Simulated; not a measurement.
HCl: geometry relaxation

- system: HCl
- method: RKS PBE0-D4/def2-TZVP

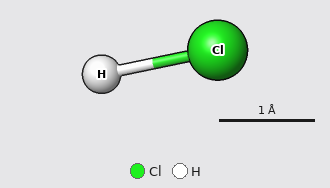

*The starting structure (ball-and-stick view, seen at a tilt).*

Bond lengths as drawn: Cl–H 1.31 Å.

Input:
```yaml
crystal:
  periodic: [false, false, false]
  atoms:
    - {symbol: Cl, position_ang: [-0.672891, 0.847655, -2.624392]}
    - {symbol: H, position_ang: [-0.483282, 0.082161, -1.574316]}
basis:
  gaussian: {orbitals: def2-TZVP}
hamiltonian: {xc: pbe0, dispersion: d4}
relax: {f_tol: 0.005, max_steps: 200}
```

Hardware: 4 threads of Arm Neoverse V1, 23 GiB of memory available, shared host.

Run as:
```bash
dft run in.yaml --threads 4 --pin off --events-out ev --progress --plain --max-ram 9574MiB
```

Log:
```
Functional definition: PBE0
  name "PBE0"
  cite "Adamo & Barone, J. Chem. Phys. 110, 6158 (1999) doi:10.1063/1.478522"
  cite "Perdew, Burke & Ernzerhof, Phys. Rev. Lett. 77, 3865 (1996) doi:10.1103/PhysRevLett.77.3865"
  parent pbe
  parameter a = 0.25
  parameter kappa = 0.804
  parameter beta = 0.06672455060314922
  exchange = (1 - a)*pbe_x(kappa = kappa, mu = beta*pi^2/3) + a*exact_x
  correlation = pbe_c(beta = beta)
312 factors; their error is unknown
mean field evaluation 1: about -12535.0365 eV, gradient 9.4e0 eV
mean field evaluation 2: about -12535.1093 eV, gradient 9.0e0 eV
mean field evaluation 4: about -12535.2597 eV, gradient 2.4e-1 eV
mean field evaluation 8: about -12535.2985 eV, gradient 6.4e-4 eV
mean field -12535.29845954 eV, -460.6637216578 hartree, gradient 4.3e-5 eV, S^2 0.000000; 0 other end points of the search recorded, 0 dependent functions left out
the calculation of the forces begins
reference -12535.29847508 eV, -460.6637222285 hartree; 9, 9 occupied and 34, 34 virtual orbitals, 312 factors
relax step   1: F+E_penalty+E_count = -12535.30306381 eV  Δ(F+E_penalty+E_count) = +0.000e0 eV  max|allowed force component| = 8.107e-1 eV/Å  Δτ_max = 0.0000 Å  (20 SCF iters, accepted)
these checks for a lower state are left out or cut short: starts, cluster_reference, orbital_swaps, neighbouring_geometries, increment
312 factors; their error is unknown
mean field evaluation 16: about -12535.3136 eV, gradient 8.8e-6 eV
mean field -12535.31364665 eV, -460.6642797737 hartree, gradient 9.3e-6 eV, S^2 0.000000; 0 other end points of the search recorded, 0 dependent functions left out
the calculation of the forces begins
reference -12535.31366207 eV, -460.6642803401 hartree; 9, 9 occupied and 34, 34 virtual orbitals, 312 factors
relax step   2: F+E_penalty+E_count = -12535.31823499 eV  Δ(F+E_penalty+E_count) = -1.517e-2 eV  max|allowed force component| = 3.324e-1 eV/Å  Δτ_max = 0.0105 Å  (25 SCF iters, accepted)
these checks for a lower state are left out or cut short: starts, cluster_reference, orbital_swaps, neighbouring_geometries, increment
312 factors; their error is unknown
mean field -12535.31644982 eV, -460.6643827881 hartree, gradient 9.9e-6 eV, S^2 0.000000; 0 other end points of the search recorded, 0 dependent functions left out
the calculation of the forces begins
reference -12535.31646516 eV, -460.6643833519 hartree; 9, 9 occupied and 34, 34 virtual orbitals, 312 factors
relax step   3: F+E_penalty+E_count = -12535.32102713 eV  Δ(F+E_penalty+E_count) = -2.792e-3 eV  max|allowed force component| = 1.953e-2 eV/Å  Δτ_max = 0.0070 Å  (25 SCF iters, accepted)
these checks for a lower state are left out or cut short: starts, cluster_reference, orbital_swaps, neighbouring_geometries, increment
312 factors; their error is unknown
mean field evaluation 32: about -12535.3165 eV, gradient 8.0e-5 eV
mean field -12535.31645364 eV, -460.6643829285 hartree, gradient 8.0e-5 eV, S^2 0.000000; 0 other end points of the search recorded, 0 dependent functions left out
the calculation of the forces begins
reference -12535.31646898 eV, -460.6643834925 hartree; 9, 9 occupied and 34, 34 virtual orbitals, 312 factors
relax step   4: F+E_penalty+E_count = -12535.32103196 eV  Δ(F+E_penalty+E_count) = -4.830e-6 eV  max|allowed force component| = 1.341e-2 eV/Å  Δτ_max = 0.0006 Å  (16 SCF iters, accepted)
these checks for a lower state are left out or cut short: starts, cluster_reference, orbital_swaps, neighbouring_geometries, increment
312 factors; their error is unknown
mean field -12535.31645841 eV, -460.6643831038 hartree, gradient 3.3e-5 eV, S^2 0.000000; 0 other end points of the search recorded, 0 dependent functions left out
the calculation of the forces begins
reference -12535.31647375 eV, -460.6643836677 hartree; 9, 9 occupied and 34, 34 virtual orbitals, 312 factors
relax step   5: F+E_penalty+E_count = -12535.32103631 eV  Δ(F+E_penalty+E_count) = -4.357e-6 eV  max|allowed force component| = 3.741e-7 eV/Å  Δτ_max = 0.0003 Å  (16 SCF iters, accepted)
```

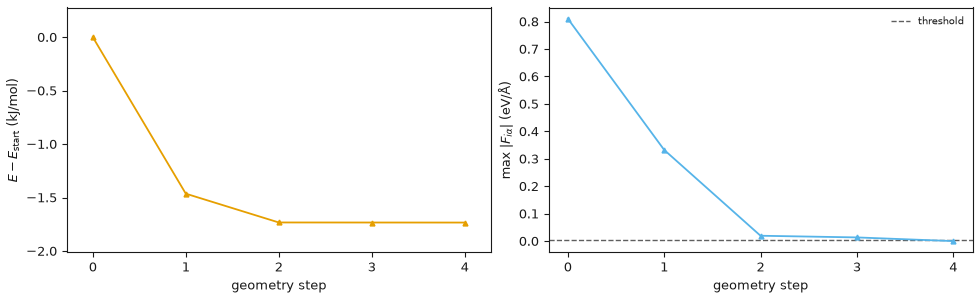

*Progress of the relaxation, step by step (the first geometry is step 0 here and step 1 in the log).*

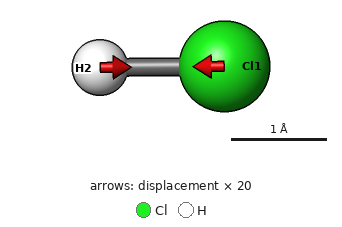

*The starting structure with the displacements as red arrows, magnified 20 times (ball-and-stick view, seen at a tilt). The two geometries are laid on each other by the best rigid fit.*

The largest moves after the best rigid fit, 0.017 Å, are those of Cl1 and H2. By element the largest moves are H 0.017 Å, Cl 0.017 Å. Among the contacts that change: Cl1–H2 1.313 → 1.279 Å. After 4 geometry steps the energy has fallen by 1.73 kJ/mol. The largest force component goes from 0.81 to under 0.0001 eV/Å. (Atoms are counted from 1 in the order of the input.)

```
312 factors; their error is unknown
mean field -12535.31645841 eV, -460.6643831038 hartree, gradient 3.3e-5 eV, S^2 0.000000; 1 other end points of the search recorded, 0 dependent functions left out
the calculation of the forces begins
reference -12535.31647375 eV, -460.6643836677 hartree; 9, 9 occupied and 34, 34 virtual orbitals, 312 factors
Total energy: -12535.32105166 eV, -460.6645519027 hartree
Atom 0 at    -0.670410     0.837638    -2.610651 Å, force     0.000000    -0.000000     0.000000 eV/Å
Atom 1 at    -0.485763     0.092178    -1.588057 Å, force    -0.000000     0.000000    -0.000000 eV/Å
Dipole moment:     0.037917    -0.153080     0.209989 e Å
```

Trajectory as extended XYZ (Å, eV, eV/Å), 5 frames, from step=1 to step=5:
```
2
Properties=species:S:1:pos:R:3:forces:R:3 step=1 energy=-12535.30306
Cl   -0.6729    0.8477   -2.6244    0.1464  -0.5910   0.8107
H    -0.4833    0.0822   -1.5743   -0.1464   0.5910  -0.8107
2
Properties=species:S:1:pos:R:3:forces:R:3 step=2 energy=-12535.31824
Cl   -0.6714    0.8415   -2.6160    0.0600  -0.2423   0.3324
H    -0.4848    0.0883   -1.5827   -0.0600   0.2423  -0.3324
2
Properties=species:S:1:pos:R:3:forces:R:3 step=3 energy=-12535.32103
Cl   -0.6704    0.8374   -2.6104   -0.0035   0.0142  -0.0195
H    -0.4858    0.0924   -1.5884    0.0035  -0.0142   0.0195
2
Properties=species:S:1:pos:R:3:forces:R:3 step=4 energy=-12535.32103
Cl   -0.6704    0.8378   -2.6109    0.0024  -0.0098   0.0134
H    -0.4857    0.0920   -1.5878   -0.0024   0.0098  -0.0134
2
Properties=species:S:1:pos:R:3:forces:R:3 step=5 energy=-12535.32104
Cl   -0.6704    0.8376   -2.6107    0.0000   0.0000   0.0000
H    -0.4858    0.0922   -1.5881    0.0000   0.0000   0.0000
```

Results in brief:

```json
{"quantity": "outcome", "value": "converged"}
{"quantity": "total energy", "value": "−12535.3211 eV"}
{"quantity": "mean-field energy", "value": "−12535.3165 eV"}
{"quantity": "dispersion energy", "value": "−0.0046 eV"}
{"quantity": "SCF solution under orbital rotations", "value": "stable"}
{"quantity": "largest force (length of the vector) at the end", "value": "under 0.001 eV/Å"}
{"quantity": "dipole moment", "value": "1.26 D"}
{"quantity": "wall time", "value": "0.75 s (CPU time 2.1 s)"}
{"quantity": "peak memory", "value": "0.42 GiB"}
```
